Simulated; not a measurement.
# Si2 (triplet): one geometry, many settings at distance Si1–Si2 = 2.533 Å

What do other methods and options give for Si2 (triplet) at this geometry, and how long do they take?

Computed with an electronic-structure code, Gaussian basis. Level: the settings change from run to run.

24 further runs of the same task are left out: 1 for a mislabelled method, 20 that didn't finish, 3 set aside as unsound or not needed.

### Step 1. What is computed

The geometry derives from a PBE0/def2-TZVP stationary point (not a proven minimum). One bond is set to the value named and the two fragments are kept rigid.

2 atoms, charge 0, spin multiplicity 3.

Atoms are counted from 1 here; the program's logs count them from 0.

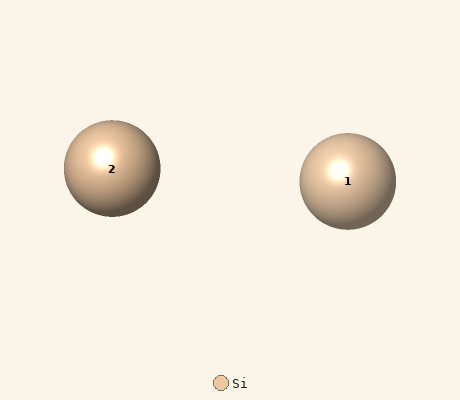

The structure; silicon light orange; atoms are numbered from 1 in the order of the file.

### Step 2. NEVPT4(SD)(6,4)/cc-pVDZ

in.yaml reads:

```yaml
crystal:
  periodic: [false, false, false]
  atoms:
    - {symbol: Si, position_ang: [0.000000, 0.000000, 0.000000]}
    - {symbol: Si, position_ang: [0.000000, 0.000000, 2.533000]}
basis:
  gaussian: {orbitals: cc-pVDZ}
magnetization: {spin_polarized: false, initial_magnetization: 2}
correlation: {method: fic_nevpt4_sd, electrons: valence, active_space: {window: {electrons: 6, orbitals: 4}}}
scf: {lower_state_search: off}
```

Command:

```console
$ dft run in.yaml --threads 1 --pin off --events-out ev --progress --plain --max-ram 2393MiB
```

Standard output:

```text
Functional definition: HF
  name "HF"
  cite "Fock, Z. Phys. 61, 126 (1930) doi:10.1007/BF01340294"
  parent pbe
  exchange = exact_x
  correlation = 0
these checks for a lower state are left out or cut short: stability, starts, cluster_reference, orbital_swaps, neighbouring_geometries, increment
370 factors; integrals over basis functions are off by at most 1.3e-3 eV
mean field evaluation 1: about -15720.6903 eV, gradient 4.5e0 eV
mean field evaluation 2: about -15720.7758 eV, gradient 5.0e0 eV
mean field evaluation 4: about -15721.0316 eV, gradient 4.8e-1 eV
mean field evaluation 8: about -15721.0388 eV, gradient 4.8e-2 eV
mean field -15721.03884368 eV, -577.7375214023 hartree, gradient 1.8e-6 eV, S^2 2.000000; 0 other end points of the search recorded, 0 dependent functions left out
reference -15721.03884368 eV, -577.7375214023 hartree; 15, 13 occupied and 21, 23 virtual orbitals, 370 factors
state -15721.05114742 eV, -577.7379735565 hartree
state -15721.05114742 eV, -577.7379735565 hartree; corrected -15725.61664643 eV, -577.9057525507 hartree
WARN: 2 active orbitals are nearly empty or full. The corrections depend on them more than the energy does, and are more stable in an active space without them
Total energy: -15725.61664643 eV, -577.9057525507 hartree
Checks for a lower state left out: stability, starts, cluster_reference, orbital_swaps, neighbouring_geometries, increment
```

It took 0.72 s on 1 thread of Arm Neoverse V1, shared host.

From the report: 8 determinants; active occupations 2.00, 2.00, 1.00, 1.00. The report marks this result as in doubt.

### Step 3. CASCI(4,7)/cc-pVDZ

in.yaml reads:

```yaml
crystal:
  periodic: [false, false, false]
  atoms:
    - {symbol: Si, position_ang: [0.000000, 0.000000, 0.000000]}
    - {symbol: Si, position_ang: [0.000000, 0.000000, 2.533000]}
basis:
  gaussian: {orbitals: cc-pVDZ}
magnetization: {spin_polarized: false, initial_magnetization: 2}
hamiltonian: {pseudopotentials: {relativity: scalar}}
correlation: {active_space: {window: {electrons: 4, orbitals: 7}, fixed_orbitals: true}}
output: {forces: true}
```

The command is unchanged.

Standard output (excerpt; [...] marks lines left out):

```text
Functional definition: HF
  name "HF"
  cite "Fock, Z. Phys. 61, 126 (1930) doi:10.1007/BF01340294"
  parent pbe
[...]
370 factors; integrals over basis functions are off by at most 1.3e-3 eV
[...]
mean field -15750.59850661 eV, -578.8238189789 hartree, gradient 2.5e-6 eV, S^2 2.000000; 12 other end points of the search recorded, 0 dependent functions left out
reference -15750.59850661 eV, -578.8238189789 hartree; 15, 13 occupied and 21, 23 virtual orbitals, 370 factors
state -15751.31107780 eV, -578.8500054870 hartree
[...]
Total energy: -15751.31107780 eV, -578.8500054870 hartree
Relativity: scalar
Atom 0 at     0.000000     0.000000     0.000000 Å, force    -0.000000    -0.000000     1.970253 eV/Å
Atom 1 at     0.000000     0.000000     2.533000 Å, force     0.000000     0.000000    -1.970253 eV/Å
Dipole moment:     0.000000    -0.000000     0.000000 e Å
```

It took 0.96 s on 1 thread of Arm Neoverse V1, shared host.

From the report: 108 determinants; active occupations 1.95, 0.96, 0.96, 0.05, 0.05, 0.04, 0.00.

### Step 4. CISD/6-31++G**

in.yaml reads:

```yaml
crystal:
  periodic: [false, false, false]
  atoms:
    - {symbol: Si, position_ang: [0.000000, 0.000000, 0.000000]}
    - {symbol: Si, position_ang: [0.000000, 0.000000, 2.533000]}
basis:
  gaussian: {orbitals: "6-31++G**"}
magnetization: {spin_polarized: false, initial_magnetization: 2}
correlation: {active_space: {ras: {orbitals: [3, 2, 31], electrons: 8, max_holes: 2, max_particles: 2}, fixed_orbitals: true}}
accuracy: high
```

The command is unchanged.

Standard output (excerpt; [...] marks lines left out):

```text
Functional definition: HF
  name "HF"
  cite "Fock, Z. Phys. 61, 126 (1930) doi:10.1007/BF01340294"
  parent pbe
[...]
734 factors; integrals over basis functions are off by at most 3.5e-9 eV
[...]
mean field -15719.99618943 eV, -577.6992045653 hartree, gradient 2.8e-8 eV, S^2 2.000000; 14 other end points of the search recorded, 0 dependent functions left out
reference -15719.99618943 eV, -577.6992045653 hartree; 15, 13 occupied and 31, 33 virtual orbitals, 734 factors
state -15723.95969592 eV, -577.8448607424 hartree
Total energy: -15723.95969592 eV, -577.8448607424 hartree
```

It took 3.1 s on 1 thread of Arm Neoverse V1, shared host.

From the report: 20,086 determinants.

### Step 5. NEVPT4(SD)(4,8)/cc-pVDZ

in.yaml reads:

```yaml
crystal:
  periodic: [false, false, false]
  atoms:
    - {symbol: Si, position_ang: [0.000000, 0.000000, 0.000000]}
    - {symbol: Si, position_ang: [0.000000, 0.000000, 2.533000]}
basis:
  gaussian: {orbitals: cc-pVDZ}
magnetization: {spin_polarized: false, initial_magnetization: 2}
correlation: {method: fic_nevpt4_sd, electrons: valence, active_space: {window: {electrons: 4, orbitals: 8}}}
```

The command is unchanged.

Standard output (excerpt; [...] marks lines left out):

```text
Functional definition: HF
  name "HF"
  cite "Fock, Z. Phys. 61, 126 (1930) doi:10.1007/BF01340294"
  parent pbe
[...]
370 factors; integrals over basis functions are off by at most 1.3e-3 eV
[...]
mean field -15721.05114742 eV, -577.7379735565 hartree, gradient 1.2e-6 eV, S^2 2.000000; 13 other end points of the search recorded, 0 dependent functions left out
reference -15721.03884368 eV, -577.7375214023 hartree; 15, 13 occupied and 21, 23 virtual orbitals, 370 factors
state -15722.32672797 eV, -577.7848502771 hartree
state -15722.32672797 eV, -577.7848502771 hartree; corrected -15725.89357537 eV, -577.9159295013 hartree
Total energy: -15725.89357537 eV, -577.9159295013 hartree
```

Run time: 4.8 s. Hardware: 1 thread of Arm Neoverse V1, shared host.

From the report: 96 determinants; active occupations 1.94, 0.96, 0.96, 0.05, 0.04, 0.04, 0.01, 0.01.

### Step 6. CCSD on UHF/cc-pVDZ

in.yaml reads:

```yaml
crystal:
  periodic: [false, false, false]
  atoms:
    - {symbol: Si, position_ang: [0.000000, 0.000000, 0.000000]}
    - {symbol: Si, position_ang: [0.000000, 0.000000, 2.533000]}
basis:
  gaussian: {orbitals: cc-pVDZ}
magnetization: {spin_polarized: true, initial_magnetization: 2}
hamiltonian: {pseudopotentials: {relativity: scalar}}
correlation: {method: ccsd, electrons: valence}
```

The command is unchanged.

Standard output (excerpt; [...] marks lines left out):

```text
Functional definition: HF
  name "HF"
  cite "Fock, Z. Phys. 61, 126 (1930) doi:10.1007/BF01340294"
  parent pbe
[...]
370 factors; integrals over basis functions are off by at most 1.3e-3 eV
[...]
mean field -15750.72734379 eV, -578.8285536578 hartree, gradient 1.2e-6 eV, S^2 2.224661; 41 other end points of the search recorded, 0 dependent functions left out
determinant -15750.72734379 eV, -578.8285536578 hartree, with singles and doubles -15755.19527034 eV, -578.9927469301 hartree
determinant -15750.66735545 eV, -578.8263491270 hartree, with singles and doubles -15755.24013764 eV, -578.9943957730 hartree
determinant -15750.56787149 eV, -578.8226931589 hartree, with singles and doubles -15754.78264286 eV, -578.9775831498 hartree
determinant -15750.49779194 eV, -578.8201177831 hartree, with singles and doubles -15754.90637801 eV, -578.9821303328 hartree
[...]
determinant -15750.49779194 eV, -578.8201177831 hartree, with singles and doubles -15755.18787092 eV, -578.9924750063 hartree
determinant -15750.10768871 eV, -578.8057817537 hartree, with singles and doubles -15754.82832426 eV, -578.9792619104 hartree
determinant -15749.87651081 eV, -578.7972861224 hartree, with singles and doubles -15754.84312653 eV, -578.9798058837 hartree
determinant -15749.82451089 eV, -578.7953751606 hartree, with singles and doubles -15754.84543085 eV, -578.9798905660 hartree
[...]
10 core orbitals not correlated: weight in the atoms' cores, before any rotation towards them, 1.000 or more for the frozen orbitals, at most 0.000 for the correlated occupied ones
reference -15750.66735545 eV, -578.8263491270 hartree; 5, 3 occupied and 21, 23 virtual orbitals, 370 factors
second order -3.70141662 eV of doubles, -0.00000000 eV of singles
cycle   1  -4.57262600 eV  change   -1.6e-6 eV  update   9.3e-7
Total energy: -15755.23998145 eV, -578.9943900330 hartree
Relativity: scalar
```

Run time: 10 s. Hardware: 1 thread of Arm Neoverse V1, shared host.

From the report: ⟨S²⟩ of the determinant 2.014 (pure triplet: 2.00); correlation -4.5726 eV; T1 0.021; largest double amplitude 0.13.

### Step 7. NEVPT2(2,4)/6-31++G**

in.yaml reads:

```yaml
crystal:
  periodic: [false, false, false]
  atoms:
    - {symbol: Si, position_ang: [0.000000, 0.000000, 0.000000]}
    - {symbol: Si, position_ang: [0.000000, 0.000000, 2.533000]}
basis:
  gaussian: {orbitals: "6-31++G**"}
magnetization: {spin_polarized: false, initial_magnetization: 2}
correlation: {method: sc_nevpt2, electrons: valence, active_space: {window: {electrons: 2, orbitals: 4}}}
```

Launched as before.

Standard output (excerpt; [...] marks lines left out):

```text
Functional definition: HF
  name "HF"
  cite "Fock, Z. Phys. 61, 126 (1930) doi:10.1007/BF01340294"
  parent pbe
[...]
378 factors; integrals over basis functions are off by at most 8.2e-4 eV
[...]
mean field -15719.99613325 eV, -577.6992025007 hartree, gradient 3.5e-6 eV, S^2 2.000000; 13 other end points of the search recorded, 0 dependent functions left out
reference -15719.95696857 eV, -577.6977632253 hartree; 15, 13 occupied and 31, 33 virtual orbitals, 378 factors
state -15720.40134479 eV, -577.7140937504 hartree
state -15720.40134479 eV, -577.7140937504 hartree; corrected -15723.59099831 eV, -577.8313113553 hartree
Total energy: -15723.59099831 eV, -577.8313113553 hartree
```

Wall time 1.8 s (1 thread of Arm Neoverse V1, shared host).

From the report: 4 determinants; active occupations 0.93, 0.93, 0.07, 0.07.

### Step 8. CCSDT(Q) on UHF/cc-pVDZ

in.yaml reads:

```yaml
crystal:
  periodic: [false, false, false]
  atoms:
    - {symbol: Si, position_ang: [0.000000, 0.000000, 0.000000]}
    - {symbol: Si, position_ang: [0.000000, 0.000000, 2.533000]}
basis:
  gaussian: {orbitals: cc-pVDZ}
magnetization: {spin_polarized: true, initial_magnetization: 2}
correlation: {method: ccsdt_q, electrons: outside_noble_gas}
accuracy: high
```

The command is unchanged.

Standard output (excerpt; [...] marks lines left out):

```text
Functional definition: HF
  name "HF"
  cite "Fock, Z. Phys. 61, 126 (1930) doi:10.1007/BF01340294"
  parent pbe
[...]
689 factors; integrals over basis functions are off by at most 3.1e-9 eV
[...]
mean field -15721.18046189 eV, -577.7427257757 hartree, gradient 2.7e-8 eV, S^2 2.228900; 41 other end points of the search recorded, 0 dependent functions left out
determinant -15721.18046189 eV, -577.7427257757 hartree, with singles and doubles -15725.64497899 eV, -577.9067937529 hartree
determinant -15721.12099695 eV, -577.7405404795 hartree, with singles and doubles -15725.69039492 eV, -577.9084627574 hartree
determinant -15721.01808196 eV, -577.7367584233 hartree, with singles and doubles -15725.23270625 eV, -577.8916430091 hartree
determinant -15720.94768071 eV, -577.7341712252 hartree, with singles and doubles -15725.35537896 eV, -577.8961511479 hartree
[...]
determinant -15720.55763491 eV, -577.7198373064 hartree, with singles and doubles -15725.27899597 eV, -577.8933441249 hartree
determinant -15720.32750560 eV, -577.7113802102 hartree, with singles and doubles -15725.29368206 eV, -577.8938838290 hartree
determinant -15720.27620141 eV, -577.7094948158 hartree, with singles and doubles -15725.29594645 eV, -577.8939670436 hartree
10 core orbitals not correlated: weight in the atoms' cores, before any rotation towards them, 1.000 or more for the frozen orbitals, at most 0.000 for the correlated occupied ones
reference -15721.12099695 eV, -577.7405404795 hartree; 5, 3 occupied and 21, 23 virtual orbitals, 689 factors
second order -3.69649787 eV of doubles, -0.00000000 eV of singles
cycle   1  -4.27348164 eV  change   -5.8e-1 eV  update   1.0e-1
[...]
cycle  26  -4.87686299 eV  change   9.3e-11 eV  update  6.5e-10
perturbative correction -0.02560336 eV, -0.0009409063 hartree
Total energy: -15726.02346330 eV, -577.9207027948 hartree
```

Run time: 21 s. Hardware: 1 thread of Arm Neoverse V1, shared host.

From the report: ⟨S²⟩ of the determinant 2.014 (pure triplet: 2.00); correlation -4.9025 eV; T1 0.022; largest double amplitude 0.16.

### Step 9. BCCD/cc-pVDZ

Edit in.yaml of step 8 so:

```diff
@@ -8,3 +8,4 @@
 magnetization: {spin_polarized: true, initial_magnetization: 2}
-correlation: {method: ccsdt_q, electrons: outside_noble_gas}
+hamiltonian: {xc: {name: r2SCAN}}
+correlation: {method: bccd, electrons: outside_noble_gas, diis_vectors: 2}
 accuracy: high
```

The command is unchanged.

Standard output (excerpt; [...] marks lines left out):

```text
Functional definition: r2SCAN
  name "r2SCAN"
  cite "Furness, Kaplan, Ning, Perdew & Sun, J. Phys. Chem. Lett. 11, 8208 (2020) doi:10.1021/acs.jpclett.0c02405"
  cite "Furness, Kaplan, Ning, Perdew & Sun, J. Phys. Chem. Lett. 11, 9248 (2020) doi:10.1021/acs.jpclett.0c03077"
  parent r2scan
[...]
689 factors; integrals over basis functions are off by at most 3.1e-9 eV
[...]
mean field -15749.57726779 eV, -578.7862891443 hartree, gradient 1.1e-8 eV, S^2 2.009609; 10 other end points of the search recorded, 0 dependent functions left out
10 core orbitals not correlated: weight in the atoms' cores, before any rotation towards them, 1.000 or more for the frozen orbitals, at most 0.000 for the correlated occupied ones
reference -15720.85226873 eV, -577.7306648994 hartree; 5, 3 occupied and 21, 23 virtual orbitals, 689 factors
second order -3.96880236 eV of doubles, -0.14737650 eV of singles
cycle   1  -4.51322797 eV  change   -4.0e-1 eV  update   7.8e-2
[...]
cycle  25  -4.76291912 eV  change  -9.3e-10 eV  update  8.3e-10
Total energy: -15725.61518785 eV, -577.9056989485 hartree
```

Run time: 23 s. Hardware: 1 thread of Arm Neoverse V1, shared host.

From the report: ⟨S²⟩ of the determinant 2.010 (pure triplet: 2.00); correlation -4.7629 eV; largest double amplitude 0.12.

### Step 10. CCSD on UHF/cc-pVDZ

Edit in.yaml of step 9 so:

```diff
@@ -8,4 +8,4 @@
 magnetization: {spin_polarized: true, initial_magnetization: 2}
-hamiltonian: {xc: {name: r2SCAN}}
-correlation: {method: bccd, electrons: outside_noble_gas, diis_vectors: 2}
+correlation: {method: ccsd, electrons: all}
 accuracy: high
+output: {forces: true}
```

Launched as before.

Standard output (excerpt; [...] marks lines left out):

```text
Functional definition: HF
  name "HF"
  cite "Fock, Z. Phys. 61, 126 (1930) doi:10.1007/BF01340294"
  parent pbe
[...]
689 factors; integrals over basis functions are off by at most 3.1e-9 eV
[...]
mean field -15721.18046189 eV, -577.7427257757 hartree, gradient 2.7e-8 eV, S^2 2.228900; 41 other end points of the search recorded, 0 dependent functions left out
determinant -15721.18046189 eV, -577.7427257757 hartree, with singles and doubles -15725.93112377 eV, -577.9173093794 hartree
determinant -15721.12099695 eV, -577.7405404795 hartree, with singles and doubles -15725.97639168 eV, -577.9189729444 hartree
determinant -15721.01808196 eV, -577.7367584233 hartree, with singles and doubles -15725.51750000 eV, -577.9021089866 hartree
determinant -15720.94768071 eV, -577.7341712252 hartree, with singles and doubles -15725.64042104 eV, -577.9066262514 hartree
[...]
determinant -15720.55763491 eV, -577.7198373064 hartree, with singles and doubles -15725.56285895 eV, -577.9037758969 hartree
determinant -15720.32750560 eV, -577.7113802102 hartree, with singles and doubles -15725.57778021 eV, -577.9043242433 hartree
determinant -15720.27620141 eV, -577.7094948158 hartree, with singles and doubles -15725.57994755 eV, -577.9044038914 hartree
reference -15721.12099695 eV, -577.7405404795 hartree; 15, 13 occupied and 21, 23 virtual orbitals, 689 factors
second order -4.00967208 eV of doubles, -0.00000000 eV of singles
cycle   1  -4.85516981 eV  change   -1.3e-6 eV  update   9.2e-7
[...]
cycle  12  -4.85517027 eV  change   -1.3e-9 eV  update   1.8e-9
[...]
Total energy: -15725.97616723 eV, -577.9189646961 hartree
Atom 0 at     0.000000     0.000000     0.000000 Å, force     0.000000    -0.000000     2.146773 eV/Å
Atom 1 at     0.000000     0.000000     2.533000 Å, force    -0.000000     0.000000    -2.146773 eV/Å
Dipole moment:     0.000000     0.000000    -0.000000 e Å
```

Run time: 59 s. Hardware: 1 thread of Arm Neoverse V1, shared host.

From the report: ⟨S²⟩ of the determinant 2.014 (pure triplet: 2.00); correlation -4.8552 eV; T1 0.011; largest double amplitude 0.13.

### Step 11. The runs in one table

Where basis and cores are those of an earlier UCCSDT(Q)/cc-pVDZ run (-15726.0235 eV), and the state is the same kind, the miss against it is given. † marks a result that the program doubts.

| level | correlated | functions | energy (eV) | from UCCSDT(Q) (meV) | time |
| --- | --- | --- | --- | --- | --- |
| NEVPT4(SD)(6,4)/cc-pVDZ † | valence | 36 | -15725.6166 |  | 0.72 s |
| CASCI(4,7)/cc-pVDZ (relativity set) |  | 36 | -15751.3111 |  | 0.96 s |
| CISD/6-31++G** | outside noble gas | 46 | -15723.9597 |  | 3.1 s |
| NEVPT4(SD)(4,8)/cc-pVDZ | valence | 36 | -15725.8936 |  | 4.8 s |
| CCSD on UHF/cc-pVDZ (relativity set) | valence | 36 | -15755.2400 |  | 10 s |
| NEVPT2(2,4)/6-31++G** | valence | 46 | -15723.5910 |  | 1.8 s |
| CCSDT(Q) on UHF/cc-pVDZ | outside noble gas | 36 | -15726.0235 | 0.0 | 21 s |
| BCCD/cc-pVDZ (on r2SCAN orbitals) | outside noble gas | 36 | -15725.6152 | 408.3 | 23 s |
| CCSD on UHF/cc-pVDZ | all | 36 | -15725.9762 |  | 59 s |

### Step 12. What came out

```
quantity                              value
    runs                                  9
quickest  NEVPT4(SD)(6,4)/cc-pVDZ †, 0.72 s
 slowest          CCSD on UHF/cc-pVDZ, 59 s
```

What this shows: Total energies in different bases, with other cores or another treatment of relativity can't be set against each other. CCSD on UHF/cc-pVDZ took 81 times as long as NEVPT4(SD)(6,4)/cc-pVDZ †; the jobs differ in more than the method. Among the correlated runs with a miss given, it spans -0 to +408 meV. Cores frozen from Kohn-Sham orbitals shift the total energy.
